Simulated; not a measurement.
Al6C: single-point calculation

System: Al6C (slab, 7 atoms in the cell).
Method: DFT, PBEsol, plane waves, PAW, no spin polarisation.

The structure derives from an entry of the Crystallography Open Database. Figures and captions count atoms from 1; the log counts them from 0 in places.

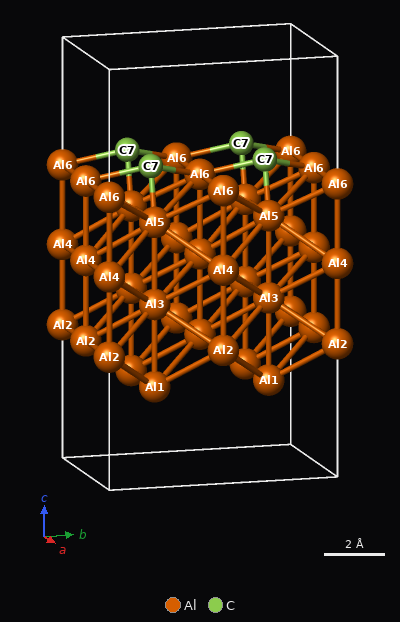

**Figure 1.** The structure as given in the input (ball-and-stick view of the 2 × 2 repeat of the cell, with the vacuum cut short, seen slightly off an axis; atoms are numbered from 1 in the order of the input).

Input
```yaml
crystal:
  lattice:
    - [2.8394270062, 0.0, 0.0]
    - [0.0, 4.0155561815, 0.0]
    - [0.0, 0.0, 26.0985675155]
  atoms:
    - { symbol: Al, position: [0.5, 0.5, 0.3256883733] }
    - { symbol: Al, position: [0.0, 0.0, 0.3800865123] }
    - { symbol: Al, position: [0.5, 0.5, 0.4344846513] }
    - { symbol: Al, position: [0.0, 0.0, 0.4863154513] }
    - { symbol: Al, position: [0.5, 0.5, 0.5431153423] }
    - { symbol: Al, position: [0.0, 0.0, 0.5914115853] }
    - { symbol: C, position: [0.3333333333, 0.5, 0.6138018077] }
basis:
  ecutwfc: 420
  ecutrho_ratio: 12
kpoints:
  mp_grid: { grid: [10, 7, 1] }
hamiltonian:
  xc: pbesol
scf:
  occupations: { method: gaussian, width: 0.1 }
  n_extra_bands: 4
output:
  forces: true
  eigenvalues: true
efield:
  axis: 3
  dipole_correction: true
  ramp_width: 0.04
```

Launched with:
```bash
dft run input.yaml --threads 1 --pin off --max-ram 2560MiB --backend cpu --events-out ev --progress --plain --runs-dir out
```

The program's output
```
scf.n_extra_bands = 4 over 11 filled bands (N_el = 22.0): the run solves 15 bands
Engine: dft, x86_64-unknown-linux-gnu
Pseudopotentials: kind: paw
Pseudopotential: Al, paw, valence charge 3, recommended cutoff 420 eV (normal), Al.paw
Pseudopotential: C, paw, valence charge 4, recommended cutoff 420 eV (normal), C.paw
Functional definition: PBEsol
  exchange = pbesol_x
  correlation = pbesol_c
Crystal: 7 atoms, lattice volume = 297.573 Å³
Basis set: ecut = 420 eV, 5863 PW (Γ), exchange–correlation on 72×96×640 points (8 copies of the dense FFT grid, shifted against one another)
Bands: 15, of which v1, the nominal top of the filled ones, is band 11 counted from 1 (10 counted from 0)
Symmetry: 2 space group operations
Space group: Pm (ITA 6), of the structure as read, at distance tolerance 6.7e-5 Å
k-points: 24 of 70 (time reversal used)
Non-local potential: Al, projectors of the file, l = 0: 2, l = 1: 2, l = 2: 1
Non-local potential: C, projectors of the file, l = 0: 2, l = 1: 2, l = 2: 1
PAW form: soft (Blöchl's): semilocal exchange-correlation on the pseudo side does not see the compensation charge
PAW frozen core: Al, regenerated for the run's functional, and the local potential with it (the file was generated under x = pbe(κ = 0.804, μ = 0.2195149727645171), c = pbe(β = 0.06672455060314922))
PAW frozen core: C, regenerated for the run's functional, and the local potential with it (the file was generated under x = pbe(κ = 0.804, μ = 0.2195149727645171), c = pbe(β = 0.06672455060314922))
PAW one-centre angular grid: Al, 110 points (default); XC on 64 Gauss nodes
PAW one-centre angular grid: C, 110 points (default); XC on 64 Gauss nodes
Initial density: superposition of atomic densities (neutral atoms: chi_scale 0, normalization atom), corrected by the library's trained network
Initial wavefunctions: pseudopotential atomic-orbital guess
Functional: x = pbesol(κ = 0.804, μ = 0.12345679012345678), c = pbesol(β = 0.046)
SCF iter   1: F=—  HF=-3389.401239 eV  |F-HF|=—  |Δ(HF+E_count)|=         —  Δρ=5.41e-3  dr2=1.04e0  ethr=1.77e-3  p=-0.109 e·Å  D=-6.61e-2 V/Å  ΔV_dip=1.73 eV  dr2_dipole=4.10e-1  V_vac-E_F(+/−)=5.64/3.92 eV  ⟨swp⟩=8.6  Hψ=2808  notcnv=0
efield: sawtooth ramp at fractional position 0.9497 (placed from the atoms, in the widest stretch of the axis that holds none; the zero of the levels goes with the place), width 0.0400; the density the first Hamiltonian is built on has a dipole p = -0.109 e·Å; the dipole correction subtracts the counter field D = -6.61e-2 V/Å, which shifts the + side's vacuum level by +1.73 eV against the − side's; the planar-averaged density in the ramp window peaks in size at 2.2e-6 e/Å³
preconditioner: auto → LDOS  [metal: Δε(μ)=0.021 eV  Ē_g=5.970 eV  σ=0.100 eV  W_gap=0.12  n_scr=28 (ndim 8)  ℏωp=10.1 eV  f_vac=0.553  D(μ)=3.38/eV (n_scr^D=10)  β→1.0]
SCF iter   2: F=—  HF=-3389.362209 eV  |F-HF|=—  |Δ(HF+E_count)|=   3.90e-2  Δρ=1.37e-3  dr2=5.64e-3  ethr=1.77e-3  p=-0.101 e·Å  D=-6.15e-2 V/Å  ΔV_dip=1.60 eV  dr2_dipole=3.75e-4  V_vac-E_F(+/−)=5.72/4.12 eV  ⟨swp⟩=1.2  Hψ=564  notcnv=0
SCF iter   3: F=—  HF=-3389.363112 eV  |F-HF|=—  |Δ(HF+E_count)|=   9.03e-4  Δρ=3.06e-4  dr2=1.11e-3  ethr=2.57e-5  p=-0.103 e·Å  D=-6.25e-2 V/Å  ΔV_dip=1.63 eV  dr2_dipole=3.73e-4  V_vac-E_F(+/−)=5.76/4.13 eV  ⟨swp⟩=2.2  Hψ=651  notcnv=0  defer=1
SCF iter   4: F=—  HF=-3389.363034 eV  |F-HF|=—  |Δ(HF+E_count)|=   7.79e-5  Δρ=7.86e-5  dr2=3.14e-5  ethr=5.05e-6  p=-0.103 e·Å  D=-6.24e-2 V/Å  ΔV_dip=1.63 eV  dr2_dipole=6.49e-6  V_vac-E_F(+/−)=5.76/4.13 eV  ⟨swp⟩=2.2  Hψ=573  notcnv=0  defer=1
SCF iter   5: F=—  HF=-3389.363045 eV  |F-HF|=—  |Δ(HF+E_count)|=   1.10e-5  Δρ=1.71e-5  dr2=2.04e-6  ethr=1.43e-7  p=-0.103 e·Å  D=-6.24e-2 V/Å  ΔV_dip=1.63 eV  dr2_dipole=3.52e-7  V_vac-E_F(+/−)=5.76/4.13 eV  ⟨swp⟩=2.2  Hψ=640  notcnv=0  defer=1
SCF iter   6: F=—  HF=-3389.363046 eV  |F-HF|=—  |Δ(HF+E_count)|=   5.75e-7  Δρ=5.02e-6  dr2=1.16e-7  ethr=9.28e-9  p=-0.103 e·Å  D=-6.24e-2 V/Å  ΔV_dip=1.63 eV  dr2_dipole=2.71e-8  V_vac-E_F(+/−)=5.76/4.13 eV  ⟨swp⟩=2.4  Hψ=648  notcnv=0  defer=1
SCF iter   7: F=-3389.363046 eV  HF=-3389.363046 eV  |F-HF|=6.30e-10  |Δ(HF+E_count)|=   1.08e-7  Δρ=9.11e-7  dr2=1.03e-8  ethr=4.55e-10  p=-0.103 e·Å  D=-6.24e-2 V/Å  ΔV_dip=1.63 eV  dr2_dipole=2.36e-9  V_vac-E_F(+/−)=5.76/4.13 eV  ⟨swp⟩=8.7  Hψ=2026  notcnv=0
SCF 1 converged in 7 iterations: F = -3389.363046 eV  dr2 = 1.03e-8
  greatest PAW one-centre occupation: 0.707 electrons in one spin orbital (limit 2), on the C atom at site 6 (counted from 0), in its partial waves of l = 0
SCF converged after 7 iterations
Free energy (F): -3389.363046 eV
Harris-Foulkes:  -3389.363046 eV  (|F-HF|=6.30e-10)
Internal energy: -3389.348628 eV  (E = F + TS)
E sigma→0 (E₀):  -3389.355837 eV
Entropy (-TS):   -0.014418 eV (-2.060 meV/atom)
Fermi energy:    -0.327774 eV
Dipole field:    D = -0.062375 V/Å  (p = -0.102576 e·Å, saw-weighted, corrected)
Work function:   Φ+ = 5.7593 eV   Φ− = 4.1314 eV
Levels:          The Fermi level and band energies are counted from a zero that moves with the ramp; work functions are not
--- Per-component energies (eV) ---
  E_band       = -107.803415
  E_kinetic    = 215.017536
  E_local      = -6943.113338  (includes V_loc(G=0)·N_el)
  E_nonlocal   = 90.542859
  E_hartree    = 3392.254804
  E_xc         = -279.923514
  E_vxc        = -228.656256  (∫ρ·V_xc dr)
  E_paw        = -2822.309335  (= ΣΔE_a)
  E_vpaw       = -26.772977  (= ΣTr[D̂ρ^β])
  E_aug_tail   = 0.000000  (compensation charges beyond the density's cutoff)
  E_efield     = 0.003199  (sawtooth field / dipole correction)
  E_vefield    = 0.664269  (∫n·V_field dr)
  E_ewald      = 2958.043226
  E_core_change = 0.135935  (= ΣΔE_core)
  E_smearing   = -0.014418  (= −TS)
  E_closure    = 0.000000  (closes the sum)
  Σ components = -3389.363046   (vs F -3389.363046, Δ=0.00e0)
--- Forces (eV/Å), atoms counted from 1 ---
  atom   1  Al     0.03060270     0.00000000     0.09093406
  atom   2  Al    -0.05295695     0.00000000    -0.32455602
  atom   3  Al     0.02709963     0.00000000     0.02968581
  atom   4  Al    -0.20005313     0.00000000     0.19709395
  atom   5  Al     0.48785447     0.00000000    -1.76088406
  atom   6  Al     0.52896773     0.00000000     1.76776245
  atom   7  C     -0.82152491     0.00000000    -0.00003264
  max |Σ_I F_I| component: 1.05e-5 eV/Å
--- Band table (eV; the first three rows and the last of 24) ---
  k-point 0: bands = ["-12.6494", "-10.9698", "-9.1229", "-6.8003", "-4.1330", "-4.0901", "-2.7676", "-2.7258", "-1.6687", "-1.1868", "-0.9727", "0.5695", "1.0017", "1.3027", "1.4680"]
  k-point 1: bands = ["-12.5161", "-10.7935", "-8.9687", "-6.7320", "-5.4238", "-4.3201", "-3.9174", "-2.5257", "-1.9152", "-0.9259", "-0.0498", "0.6933", "1.1269", "1.4635", "2.4486"]
  k-point 2: bands = ["-12.1574", "-10.2742", "-8.5819", "-7.2131", "-6.4933", "-5.5851", "-4.4712", "-3.3432", "-2.3654", "-0.9056", "0.1929", "1.3309", "1.5600", "2.2917", "3.4766"]
  k-point 23: bands = ["-9.6803", "-5.5256", "-5.2723", "-4.7107", "-4.6576", "-4.0224", "-3.6741", "-3.2723", "-3.1215", "-2.6576", "-2.0488", "-1.5407", "-0.7689", "-0.3808", "0.0940"]
```

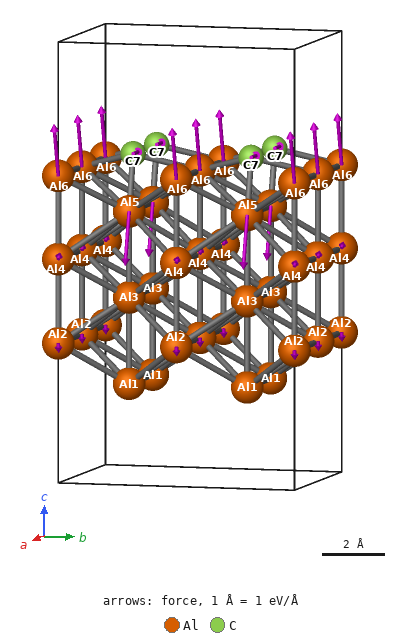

**Figure 2.** Forces on the atoms as pink arrows (ball-and-stick view of the 2 × 2 repeat of the cell, with the vacuum cut short, seen slightly off an axis; atoms are numbered from 1 in the order of the input); the smallest are left out. The largest act on Al6 (1.85 eV/Å); Al5 (1.83 eV/Å); C7 (0.82 eV/Å). The geometry is not a stationary point of this energy.

Summary

- outcome: converged
- electrons treated: 22
- free energy: −3389.3630 eV
- Fermi energy: −0.328 eV
- gap on the k-point mesh: none (metallic)
- largest force (length of the vector): 1.845 eV/Å
- hardware: 1 thread of Intel Xeon @ 2.50GHz (Skylake/Cascade Lake), 189 GiB of memory available, shared host
- wall time: 28 s
- peak memory: 0.84 GiB

Notes

Settings chosen away from the usual ones: scf.n_extra_bands set to 4; basis.ecutrho_ratio set to 12.
